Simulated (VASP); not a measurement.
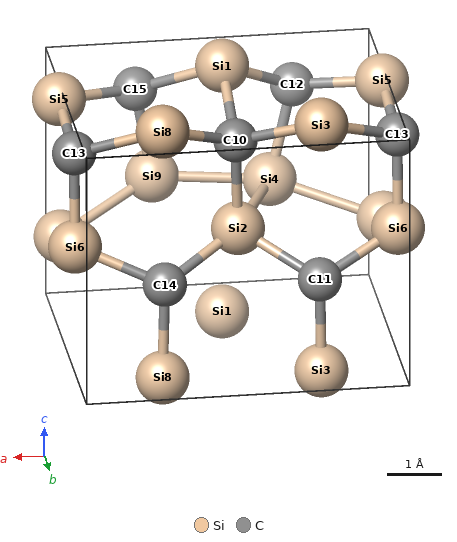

The structure as given in the input (ball-and-stick view of the cell of the calculation, seen at an oblique angle; atoms are numbered from 1 in the order of the input).

**Single-point calculation, with input and output: Si3C2 (charge −2) (part 1 of 2)**

Si3C2 (defect cell, 15 atoms in the cell, total charge −2), computed with Kohn-Sham DFT of a periodic cell, LDA, VASP PAW LDA potentials, recommended, no spin polarisation (VASP 6.6.1).

The structure derives from an entry of the Crystallography Open Database. It belongs to a series of runs on one base structure; here: end point A relaxed.

## INCAR
```
PREC = Accurate
ENCUT = 520
EDIFF = 1E-6
ISMEAR = 0
SIGMA = 0.05
LREAL = Auto
LASPH = True
NELM = 100
ALGO = Normal
ISIF = 2
LWAVE = False
LCHARG = True
GGA = CA
LELF = True
LVHAR = True
NBANDS = 43
NELECT = 62.0
```

## KPOINTS
```
Automatic mesh
0
Gamma
  2 3 3
```

## POSCAR
```
Si3C2
1.0
   -3.0760000000     -5.3277880000      0.0000000000
    4.6140000000     -2.6638940000      0.0000000000
    0.0000000000      0.0000000000      5.0480000000
Si C
9 6
Direct
    0.4957879342      0.3329892100      0.0381737575
    0.4844219623      0.6308511002      0.5109200017
    0.2531725957      0.8441838131      0.0108076432
    0.3297870879      0.1864209765      0.4979577258
    0.0011997456      0.3354717226     -0.0585967374
    0.0000967961      0.7182487688      0.5142828263
   -0.0048633932      0.3261462434      0.3781784562
    0.7436695094      0.8359898355      0.0155519838
    0.6890075056      0.1428467525      0.5195231203
    0.4974704904      0.6724667344      0.8877727890
    0.2574504342      0.8408828825      0.3799338887
    0.2585118849      0.1676849290      0.8692210770
   -0.0011071596      0.6880624345      0.8804191792
    0.7342000278      0.8156271064      0.3836767288
    0.7433635787      0.1606950906      0.8847889599
```

Run on 1 thread of Intel Xeon @ 2.50GHz (Skylake/Cascade Lake), 64 GiB of memory available, shared host.

Launched with:
```bash
cat potpaw_LDA.64/Si/POTCAR potpaw_LDA.64/C/POTCAR > POTCAR
mpirun -np 1 vasp_std > vasp.out
```

## OSZICAR
```
N       E                     dE             d eps       ncg     rms          rms(c)
DAV:   1     0.193481731712E+03    0.19348E+03   -0.28332E+04   860   0.130E+03
DAV:   2    -0.869049497131E+02   -0.28039E+03   -0.26633E+03  1050   0.221E+02
DAV:   3    -0.105342861222E+03   -0.18438E+02   -0.18177E+02  1072   0.541E+01
DAV:   4    -0.105748376384E+03   -0.40552E+00   -0.40400E+00  1128   0.882E+00
DAV:   5    -0.105754923158E+03   -0.65468E-02   -0.65413E-02  1088   0.113E+00    0.240E+01
DAV:   6    -0.929184138793E+02    0.12837E+02   -0.43883E+01   991   0.242E+01    0.121E+01
DAV:   7    -0.926491310585E+02    0.26928E+00   -0.47065E+00  1056   0.859E+00    0.499E+00
DAV:   8    -0.924964211794E+02    0.15271E+00   -0.28881E-01  1056   0.229E+00    0.183E+00
DAV:   9    -0.924749709812E+02    0.21450E-01   -0.39380E-02  1064   0.915E-01    0.336E-01
DAV:  10    -0.924745207323E+02    0.45025E-03   -0.55771E-03  1032   0.315E-01    0.177E-01
DAV:  11    -0.924744801483E+02    0.40584E-04   -0.75054E-04  1088   0.125E-01    0.610E-02
DAV:  12    -0.924744783150E+02    0.18333E-05   -0.11037E-04  1064   0.524E-02    0.360E-02
DAV:  13    -0.924744789014E+02   -0.58637E-06   -0.26715E-05  1056   0.211E-02    0.174E-02
DAV:  14    -0.924744777667E+02    0.11347E-05   -0.97554E-06  1136   0.147E-02    0.599E-03
DAV:  15    -0.924744777261E+02    0.40578E-07   -0.13069E-06   544   0.611E-03
   1 F= -.92474478E+02 E0= -.92471859E+02  d E =-.523713E-02
```

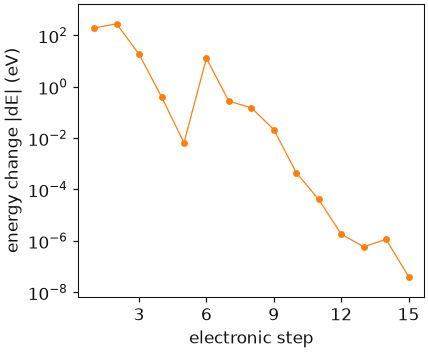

Convergence of the self-consistent field: energy change |dE| against the electronic step. It takes 15 electronic steps. The density is held fixed in the first few steps, and dE rises again when its update begins.

## Parts of OUTCAR
```
PREC = Accurate
   ENCUT = 520
   EDIFF = 1E-6
   ISMEAR = 0
   LREAL = Auto
   LASPH = True
   NELM = 100
   ISIF = 2
   GGA = CA
   NELECT = 62.0

 ion  position               nearest neighbor table
   1  0.496  0.333  0.038-  12 1.91  15 1.94  10 1.96   4 2.65   2 2.87   9 2.89   3 3.00   4 3.01
                             9 3.05   8 3.06   5 3.08   8 3.09   2 3.10   3 3.11   5 3.15
   2  0.484  0.631  0.511-  11 1.91  10 1.92  14 1.93   4 2.55   1 2.87   9 2.89   9 3.00   6 3.02
                             1 3.10   4 3.11   3 3.11   3 3.11
   3  0.253  0.844  0.011-  11 1.86  10 1.87  12 1.87  13 1.89   1 3.00   8 3.02   6 3.03   6 3.06
                             5 3.06   4 3.10   1 3.11   2 3.11   2 3.11   8 3.13   5 3.14
   4  0.330  0.186  0.498-  12 1.93  11 1.99   9 2.22   7 2.27   2 2.55   1 2.65   1 3.01   3 3.10
                             2 3.11   5 3.12
   5  0.001  0.335  0.941-  12 1.85  15 1.86  13 1.90   7 2.21   7 2.84   6 2.97   9 3.05   3 3.06
                             1 3.08   4 3.12   8 3.12   8 3.12   3 3.14   1 3.15
   6  0.000  0.718  0.514-  14 1.84  11 1.84  13 1.86   7 2.20   9 2.96   5 2.97   2 3.02   3 3.03
                             8 3.04   8 3.05   3 3.06
   7  0.995  0.326  0.378-   6 2.20   5 2.21   9 2.24   4 2.27   5 2.84
   8  0.744  0.836  0.016-  15 1.85  14 1.86  10 1.86  13 1.88   9 3.01   3 3.02   6 3.04   9 3.04
                             6 3.05   1 3.06   1 3.09   5 3.12   5 3.12   3 3.13
   9  0.689  0.143  0.520-  15 1.88  14 1.89   4 2.22   7 2.24   1 2.89   2 2.89   6 2.96   2 3.00
                             8 3.01   8 3.04   5 3.05   1 3.05
  10  0.497  0.672  0.888-   8 1.86   3 1.87   2 1.92   1 1.96
  11  0.257  0.841  0.380-   6 1.84   3 1.86   2 1.91   4 1.99
  12  0.259  0.168  0.869-   5 1.85   3 1.87   1 1.91   4 1.93
  13  0.999  0.688  0.880-   6 1.86   8 1.88   3 1.89   5 1.90
  14  0.734  0.816  0.384-   6 1.84   8 1.86   9 1.89   2 1.93
  15  0.743  0.161  0.885-   8 1.85   5 1.86   9 1.88   1 1.94

  LATTYP: Found a simple orthorhombic cell.
 ALAT       =     5.0480000000
 B/A-ratio  =     1.0554255573
 C/A-ratio  =     1.2187004267

  Lattice vectors:

 A1 = (   0.0000000000,   0.0000000000,  -5.0480000000)
 A2 = (   4.6140000000,  -2.6638940000,   0.0000000000)
 A3 = (  -3.0760000000,  -5.3277880000,   0.0000000000)

Analysis of symmetry for initial positions (statically):
=====================================================================
 Subroutine PRICEL returns:
 Original cell was already a primitive cell.

 Routine SETGRP: Setting up the symmetry group for a
 simple orthorhombic supercell.

 Subroutine GETGRP returns: Found  1 space group operations
 (whereof  1 operations were pure point group operations)
 out of a pool of  8 trial point group operations.

The static configuration has the point symmetry C_1 .

Analysis of symmetry for dynamics (positions and initial velocities):
=====================================================================
 Subroutine PRICEL returns:
 Original cell was already a primitive cell.

 Routine SETGRP: Setting up the symmetry group for a
 simple orthorhombic supercell.

 Subroutine GETGRP returns: Found  1 space group operations
 (whereof  1 operations were pure point group operations)
 out of a pool of  8 trial point group operations.

The dynamic configuration has the point symmetry C_1 .

 Subroutine INISYM returns: Found  1 space group operations
 (whereof  1 operations are pure point group operations),
 and found     1 'primitive' translations

----------------------------------------------------------------------------------------

                                     Primitive cell

  volume of cell :     165.4560

  direct lattice vectors                    reciprocal lattice vectors
    -3.076000000 -5.327788000  0.000000000    -0.081274382 -0.140771367  0.000000000
     4.614000000 -2.663894000  0.000000000     0.162548765 -0.093847578  0.000000000
     0.000000000  0.000000000  5.048000000     0.000000000  0.000000000  0.198098257

  length of vectors
     6.151999754  5.327788213  5.048000000     0.162548771  0.187695149  0.198098257

  position of ions in fractional coordinates (direct lattice)
     0.495787934  0.332989210  0.038173757
     0.484421962  0.630851100  0.510920002
     0.253172596  0.844183813  0.010807643
     0.329787088  0.186420977  0.497957726
     0.001199746  0.335471723  0.941403263
     0.000096796  0.718248769  0.514282826
     0.995136607  0.326146243  0.378178456
     0.743669509  0.835989836  0.015551984
     0.689007506  0.142846752  0.519523120
     0.497470490  0.672466734  0.887772789
     0.257450434  0.840882882  0.379933889
     0.258511885  0.167684929  0.869221077
     0.998892840  0.688062434  0.880419179
     0.734200028  0.815627106  0.383676729
     0.743363579  0.160695091  0.884788960

  ion indices of the primitive-cell ions
   primitive index   ion index
                 1           1
                 2           2
                 3           3
                 4           4
                 5           5
                 6           6
                 7           7
                 8           8
                 9           9
                10          10
                11          11
                12          12
                13          13
                14          14
                15          15

----------------------------------------------------------------------------------------

 KPOINTS: Automatic mesh

Automatic generation of k-mesh.
 Grid dimensions read from file:
 generate k-points for:    2    3    3

 Generating k-lattice:

  Cartesian coordinates                     Fractional coordinates (reciprocal lattice)
    -0.040637191 -0.070385684  0.000000000     0.500000000 -0.000000000  0.000000000
     0.054182922 -0.031282526  0.000000000     0.000000000  0.333333333  0.000000000
     0.000000000  0.000000000  0.066032752     0.000000000  0.000000000  0.333333333

  Length of vectors
     0.081274386  0.062565050  0.066032752

  Shift w.r.t. Gamma in fractional coordinates (k-lattice)
     0.000000000  0.000000000  0.000000000

 Subroutine IBZKPT returns following result:
 ===========================================

 Found     10 irreducible k-points:

 Following reciprocal coordinates:
            Coordinates               Weight
  0.000000  0.000000  0.000000      1.000000
  0.500000  0.000000  0.000000      1.000000
 -0.000000  0.333333  0.000000      2.000000
  0.500000  0.333333  0.000000      2.000000
  0.000000  0.000000  0.333333      2.000000
  0.500000  0.000000  0.333333      2.000000
 -0.000000  0.333333  0.333333      2.000000
  0.000000 -0.333333  0.333333      2.000000
  0.500000  0.333333  0.333333      2.000000
  0.500000 -0.333333  0.333333      2.000000
   k-points           NKPTS =     10   k-points in BZ     NKDIM =     10   number of bands    NBANDS=     43
   number of dos      NEDOS =    301   number of ions     NIONS =     15
   total plane-waves  NPLWV =  76800
   dimension x,y,z NGX =    48 NGY =   40 NGZ =   40
   dimension x,y,z NGXF=    96 NGYF=   80 NGZF=   80
   ions per type =               9   6
   NGX,Y,Z   is equivalent  to a cutoff of  12.97, 12.48, 13.17 a.u.
   NGXF,Y,Z  is equivalent  to a cutoff of  25.94, 24.96, 26.35 a.u.
 SYSTEM =  unknown system
   PREC   = accura    normal or accurate (medium, high low for compatibility)
   ISTART =      0    job   : 0-new  1-cont  2-samecut
   ICHARG =      2    charge: 1-file 2-atom 10-const
   ISPIN  =      1    spin polarized calculation?
   LNONCOLLINEAR =      F non collinear calculations
   LSORBIT =      F    spin-orbit coupling
   LASPH  =      T    aspherical Exc in radial PAW
   ENCUT  =  520.0 eV  38.22 Ry    6.18 a.u.  11.44  9.91  9.39*2*pi/ulx,y,z
   NELM   =    100;   NELMIN=  2; NELMDL= -5     # of ELM steps
   EDIFF  = 0.1E-05   stopping-criterion for ELM
   LREAL  =      T    real-space projection
   EDIFFG = 0.1E-04   stopping-criterion for IOM
   NSW    =      0    number of steps for IOM
   IBRION =     -1    ionic relax: 0-MD 1-quasi-New 2-CG
   NFREE  =      0    steps in history (QN), initial steepest desc. (CG)
   ISIF   =      2    stress and relaxation
   ISYM   =      2    0-nonsym 1-usesym 2-fastsym
   POTIM  = 0.5000    time-step for ionic-motion
   TEBEG  =    0.0;   TEEND  =   0.0 temperature during run
   PSTRESS=    0.0 pullay stress
   NELECT =      62.0000    total number of electrons
   NUPDOWN=      -1.0000    fix difference up-down
   EMIN   =  10.00;   EMAX   =-10.00  energy-range for DOS
   EFERMI =   0.00;   METHOD = LEGACY
   ISMEAR =     0;   SIGMA  =   0.05  broadening in eV -4-tet -1-fermi 0-gaus
   EFERMI_NEDOS =   21; number of points for ismear=-14 and -15
   IALGO  =     38    algorithm
   IMIX   =      4    mixing-type and parameters
     AMIX     =   0.40;   BMIX     =  1.00
     AMIX_MAG =   1.60;   BMIX_MAG =  1.00
  volume/ion in A,a.u.               =      11.03        74.44
  Fermi-wavevector in a.u.,A,eV,Ry     =   1.180260  2.230369 18.953116  1.393015
  Thomas-Fermi vector in A             =   2.316556
   LORBIT       =      0    0 simple, 1 ext, 2 COOP (PROOUT), +10 PAW based schemes
   GGA     = CA    functional components
   LHFCALC =     F    Hartree Fock is set to
   AEXX    =    0.0000 exact exchange contribution
   IVDW    =     0    specifies the selected vdW correction
   LEPSILON=     F    determine dielectric tensor
   LRPA    =     F    only Hartree local field effects (RPA)
 non-spin polarized calculation
 Gauss-broadening in eV      SIGMA  =   0.05
  energy-cutoff  :      520.00
  volume of cell :      165.46
 maximum number of plane-waves:      4468
 NGX is ok and might be reduce to    48
   NGX = 23   NGY = 19   NGZ = 19

 number of electron      62.0000000 magnetization

 Free energy of the ion-electron system (eV)
  ---------------------------------------------------
  ext. energy  EPLUGINS =         0.00000000
  ---------------------------------------------------
  free energy    TOTEN  =       -92.47447773 eV

  energy without entropy =      -92.46924059  energy(sigma->0) =      -92.47185916

 E-fermi :  10.0586     XC(G=0): -11.6355     alpha+bet :-16.8932

 val. band max:       10.0501895261   @ k =   0.5000   0.0000   0.3333
 cond. band min:      10.1239972454   @ k =   0.5000  -0.3333   0.3333
 fundamental gap:      0.0738077193
 Fermi energy:        10.0585652261
```

Cost: the LDA single point behind this (15 atoms in its input) took 95 s of wall time on one MPI rank of Intel Xeon Platinum 8259CL (Skylake/Cascade Lake). The machine was shared, so the time is rough.
